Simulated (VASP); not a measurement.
**Run report: B2O3, dielectric calculation (part 1 of 2)**

The run: dielectric calculation of B2O3 (Cmc2₁, 10 atoms in the cell). Method and program: Kohn-Sham DFT of a periodic cell, PBEsol, VASP PAW PBE potentials, recommended, no spin polarisation (VASP 6.6.1).

The structure derives from a Materials Project entry. It belongs to a series of runs on one base structure; here: grid = ENCUT=350 k=5x5x5 EDIFF=1e-08 PREC=Accurate LREAL=False SIGMA=0.01.

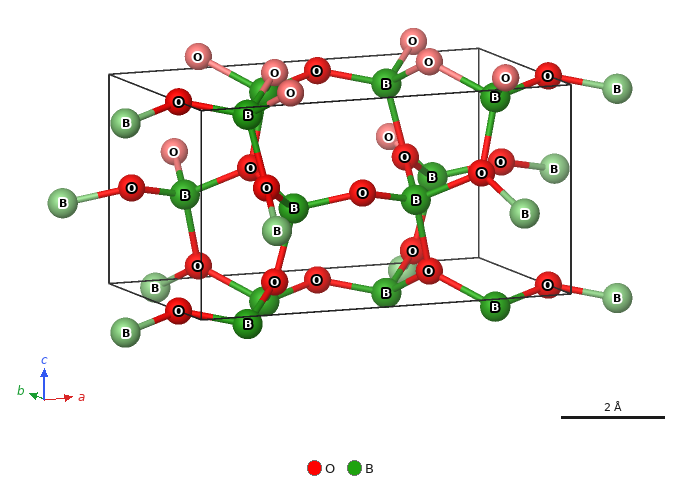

The structure as given in the input (ball-and-stick view of the cell 2 times as large as that of the calculation, set on its symmetry axes, seen slightly off an axis; neighbours outside the cell are drawn fainter). An atom can appear more than once, as a periodic image. Near neighbours in the periodic cell (some may lie outside the picture): O has 3 B at 1.50 to 1.51 Å; O has 2 B at 1.38 Å; B has 4 O at 1.38 to 1.51 Å.

**INCAR**
```
  PREC = Accurate
  ENCUT = 350
  EDIFF = 1E-8
  ISMEAR = 0
  SIGMA = 0.01
  LREAL = False
  LASPH = True
  NELM = 100
  ALGO = Normal
  ISIF = 2
  LWAVE = False
  LCHARG = False
  GGA = PS
  LEPSILON = True
```

**KPOINTS**
```
Automatic mesh
0
Gamma
  5 5 5
```

**POSCAR**
```
B2O3
1.0
    3.9086529575     -2.3092248122      0.0000000000
    3.9086529575      2.3092248122      0.0000000000
    0.0000000000      0.0000000000      4.1334285000
O B
6 4
Direct
    0.3394769800      0.0788778100      0.4184136500
    0.6605230200      0.9211221900      0.9184136500
    0.0788778100      0.3394769800      0.9184136500
    0.9211221900      0.6605230200      0.4184136500
    0.2451189300      0.7548810700      0.0001856300
    0.7548810700      0.2451189300      0.5001856300
    0.6755512700      0.9944400700      0.5677945300
    0.3244487300      0.0055599300      0.0677945300
    0.9944400700      0.6755512700      0.0677945300
    0.0055599300      0.3244487300      0.5677945300
```

Run as:
```bash
cat potpaw_PBE.64/O/POTCAR potpaw_PBE.64/B/POTCAR > POTCAR
mpirun -np 1 vasp_std > vasp.out
```

**OSZICAR**
```
N       E                     dE             d eps       ncg     rms          rms(c)
DAV:   1     0.200603016240E+03    0.20060E+03   -0.22134E+04  1644   0.115E+03
DAV:   2    -0.790084038393E+02   -0.27961E+03   -0.27371E+03  2056   0.301E+02
DAV:   3    -0.888070342035E+02   -0.97986E+01   -0.97738E+01  1944   0.617E+01
DAV:   4    -0.889066114759E+02   -0.99577E-01   -0.99447E-01  1976   0.662E+00
DAV:   5    -0.889081465217E+02   -0.15350E-02   -0.15347E-02  1932   0.793E-01    0.149E+01
DAV:   6    -0.844645834312E+02    0.44436E+01   -0.15384E+01  1908   0.236E+01    0.620E+00
DAV:   7    -0.843146766546E+02    0.14991E+00   -0.80585E-01  1952   0.540E+00    0.355E+00
DAV:   8    -0.842812951455E+02    0.33382E-01   -0.17817E-01  1938   0.293E+00    0.572E-01
DAV:   9    -0.842753995610E+02    0.58956E-02   -0.19744E-02  1932   0.111E+00    0.230E-01
DAV:  10    -0.842755110612E+02   -0.11150E-03   -0.11665E-02  1938   0.732E-01    0.100E-01
[... 98 further cycles ...]
RMM:   3    -0.422016642143E+00    0.81325E-02   -0.15597E-02  2848   0.641E-01    0.647E-01
RMM:   4    -0.434663513963E+00   -0.12647E-01   -0.60729E-03  2855   0.452E-01    0.171E-01
RMM:   5    -0.442784650983E+00   -0.81211E-02   -0.48904E-04  2898   0.130E-01    0.386E-02
RMM:   6    -0.443961305305E+00   -0.11767E-02   -0.69919E-05  2733   0.503E-02    0.512E-03
RMM:   7    -0.444009735094E+00   -0.48430E-04   -0.23096E-06  2848   0.828E-03    0.305E-03
RMM:   8    -0.444093673445E+00   -0.83938E-04   -0.79609E-07  2804   0.489E-03    0.435E-04
RMM:   9    -0.444101939385E+00   -0.82659E-05   -0.14655E-07  2794   0.114E-03    0.139E-04
RMM:  10    -0.444101651471E+00    0.28791E-06   -0.65176E-08  2713   0.745E-04    0.511E-05
RMM:  11    -0.444101425414E+00    0.22606E-06   -0.35034E-08  2362   0.605E-04    0.104E-05
RMM:  12    -0.444101491024E+00   -0.65610E-07   -0.64988E-08  1913   0.572E-04    0.391E-06
```

**Parts of OUTCAR**
```
PREC = Accurate
   ENCUT = 350
   EDIFF = 1E-8
   ISMEAR = 0
   LREAL = False
   LASPH = True
   NELM = 100
   ISIF = 2
   GGA = PS
   LEPSILON = True

 Found     27 irreducible k-points:

 Following reciprocal coordinates:
            Coordinates               Weight
  0.000000  0.000000  0.000000      1.000000
  0.200000  0.000000  0.000000      4.000000
  0.400000  0.000000  0.000000      4.000000
  0.200000  0.200000  0.000000      2.000000
  0.400000  0.200000  0.000000      4.000000
 -0.400000  0.200000  0.000000      4.000000
   k-points           NKPTS =     27   k-points in BZ     NKDIM =     27   number of bands    NBANDS=     30
   number of dos      NEDOS =    301   number of ions     NIONS =     10
   total plane-waves  NPLWV =  21952
   dimension x,y,z NGX =    28 NGY =   28 NGZ =   28
   dimension x,y,z NGXF=    56 NGYF=   56 NGZF=   56
   ions per type =               6   4
   NGX,Y,Z   is equivalent  to a cutoff of  10.25, 10.25, 11.26 a.u.
   NGXF,Y,Z  is equivalent  to a cutoff of  20.51, 20.51, 22.52 a.u.
 SYSTEM =  unknown system
   PREC   = accura    normal or accurate (medium, high low for compatibility)
   ISTART =      0    job   : 0-new  1-cont  2-samecut
   ICHARG =      2    charge: 1-file 2-atom 10-const
   ISPIN  =      1    spin polarized calculation?
   LNONCOLLINEAR =      F non collinear calculations
   LSORBIT =      F    spin-orbit coupling
   LASPH  =      T    aspherical Exc in radial PAW
   ENCUT  =  350.0 eV  25.72 Ry    5.07 a.u.   6.93  6.93  6.31*2*pi/ulx,y,z
   NELM   =    100;   NELMIN=  2; NELMDL= -5     # of ELM steps
   EDIFF  = 0.1E-07   stopping-criterion for ELM
   LREAL  =      F    real-space projection
   EDIFFG = 0.1E-06   stopping-criterion for IOM
   NSW    =      0    number of steps for IOM
   IBRION =     -1    ionic relax: 0-MD 1-quasi-New 2-CG
   NFREE  =      0    steps in history (QN), initial steepest desc. (CG)
   ISIF   =      2    stress and relaxation
   ISYM   =      2    0-nonsym 1-usesym 2-fastsym
   POTIM  = 0.5000    time-step for ionic-motion
   TEBEG  =    0.0;   TEEND  =   0.0 temperature during run
   PSTRESS=    0.0 pullay stress
   NELECT =      48.0000    total number of electrons
   NUPDOWN=      -1.0000    fix difference up-down
   EMIN   =  10.00;   EMAX   =-10.00  energy-range for DOS
   EFERMI =   0.00;   METHOD = LEGACY
   ISMEAR =     0;   SIGMA  =   0.01  broadening in eV -4-tet -1-fermi 0-gaus
   EFERMI_NEDOS =   21; number of points for ismear=-14 and -15
   IALGO  =     38    algorithm
   IMIX   =      4    mixing-type and parameters
     AMIX     =   0.40;   BMIX     =  1.00
     AMIX_MAG =   1.60;   BMIX_MAG =  1.00
  volume/ion in A,a.u.               =       7.46        50.35
  Fermi-wavevector in a.u.,A,eV,Ry     =   1.413223  2.670604 27.173541  1.997199
  Thomas-Fermi vector in A             =   2.534891
   LORBIT       =      0    0 simple, 1 ext, 2 COOP (PROOUT), +10 PAW based schemes
   GGA     = PS    functional components
   LHFCALC =     F    Hartree Fock is set to
   AEXX    =    0.0000 exact exchange contribution
   IVDW    =     0    specifies the selected vdW correction
   LEPSILON=     T    determine dielectric tensor
   LRPA    =     F    only Hartree local field effects (RPA)
 non-spin polarized calculation
 Gauss-broadening in eV      SIGMA  =   0.01
  energy-cutoff  :      350.00
  volume of cell :       74.62
 maximum number of plane-waves:      1129
   NGX = 13   NGY = 13   NGZ = 13

--------------------------------------- Ionic step        1  -------------------------------------------

 number of electron      48.0000002 magnetization

 E-fermi :   2.8204     XC(G=0): -11.3808     alpha+bet :-11.9714

 val. band max:        2.7118073257   @ k =   0.0000   0.0000   0.4000
 cond. band min:      11.1830767152   @ k =   0.0000   0.0000   0.0000
 fundamental gap:      8.4712693895
 Fermi energy:         2.8204362026

 k-point     1 :       0.0000    0.0000    0.0000
  band No.  band energies     occupation
      1     -19.3475      2.00000
      2     -16.3759      2.00000
      3     -16.2482      2.00000
      4     -16.0245      2.00000
      5     -15.1592      2.00000
      6     -15.0419      2.00000
      7      -7.2682      2.00000
      8      -6.8906      2.00000
      9      -6.6902      2.00000
     10      -5.2098      2.00000
     11      -4.6698      2.00000
     12      -4.0890      2.00000
     13      -3.0674      2.00000
     14      -2.9580      2.00000
     15      -2.1191      2.00000
     16      -1.3680      2.00000
     17       0.8518      2.00000
     18       0.8954      2.00000
     19       1.1989      2.00000
     20       1.2732      2.00000
     21       1.2931      2.00000
     22       2.0646      2.00000
     23       2.4087      2.00000
     24       2.4282      2.00000
     25      11.1831      0.00000
     26      11.7976      0.00000
     27      12.3134      0.00000
     28      13.0695      0.00000
     29      13.3478      0.00000
     30      14.6007      0.00000

 k-point     2 :       0.2000    0.0000    0.0000
  band No.  band energies     occupation
      1     -19.1632      2.00000
      2     -16.9176      2.00000
      3     -16.2548      2.00000
      4     -15.7154      2.00000
      5     -15.2101      2.00000
      6     -15.0852      2.00000
      7      -7.1675      2.00000
      8      -6.9194      2.00000
      9      -6.0405      2.00000
     10      -5.1830      2.00000
     11      -4.6457      2.00000
     12      -4.4151      2.00000
     13      -3.0645      2.00000
     14      -2.4004      2.00000
     15      -2.2150      2.00000
     16      -1.5351      2.00000
     17       0.5268      2.00000
     18       0.8688      2.00000
     19       0.9378      2.00000
     20       1.1259      2.00000
     21       1.2430      2.00000
     22       2.0858      2.00000
     23       2.1764      2.00000
     24       2.4885      2.00000
     25      11.6360      0.00000
     26      11.9735      0.00000
     27      12.2621      0.00000
     28      13.1692      0.00000
     29      13.6792      0.00000
     30      14.5764      0.00000

 k-point     3 :       0.4000    0.0000    0.0000
  band No.  band energies     occupation
      1     -18.6504      2.00000
      2     -17.8053      2.00000
      3     -15.9631      2.00000
      4     -15.6802      2.00000
      5     -15.3173      2.00000
      6     -15.2052      2.00000
      7      -6.7692      2.00000
      8      -6.5185      2.00000
      9      -5.8913      2.00000
     10      -5.4605      2.00000
     11      -4.4974      2.00000
     12      -3.9449      2.00000
     13      -2.9416      2.00000
     14      -2.6934      2.00000
     15      -1.9084      2.00000
     16      -1.6776      2.00000
     17       0.0520      2.00000
     18       0.1537      2.00000
     19       0.4884      2.00000
     20       1.0168      2.00000
     21       1.2942      2.00000
     22       1.9527      2.00000
     23       2.2152      2.00000
     24       2.4993      2.00000
     25      12.2308      0.00000
     26      12.2837      0.00000
     27      12.3174      0.00000
     28      13.2337      0.00000
     29      14.2121      0.00000
     30      14.7967      0.00000

 k-point     4 :       0.2000    0.2000    0.0000
  band No.  band energies     occupation
      1     -19.2232      2.00000
      2     -16.4009      2.00000
      3     -16.3351      2.00000
      4     -16.1073      2.00000
      5     -15.2128      2.00000
      6     -15.1057      2.00000
      7      -7.3823      2.00000
      8      -6.3977      2.00000
      9      -6.3626      2.00000
     10      -5.2211      2.00000
     11      -4.3456      2.00000
     12      -4.2500      2.00000
     13      -3.5085      2.00000
     14      -3.0616      2.00000
     15      -1.7336      2.00000
     16      -1.1235      2.00000
     17       0.2793      2.00000
     18       0.4274      2.00000
     19       1.1737      2.00000
     20       1.3298      2.00000
     21       1.5667      2.00000
     22       2.0401      2.00000
     23       2.2521      2.00000
     24       2.2736      2.00000
     25      11.5482      0.00000
     26      11.6758      0.00000
     27      12.0381      0.00000
     28      13.3099      0.00000
     29      13.7063      0.00000
     30      14.0052      0.00000
```

Cost: the VASP run behind this (10 atoms in its input) took 5.6 min of wall time on one MPI rank of AMD EPYC 7R13 (Zen 3). The host was shared with other jobs, which can slow a run.
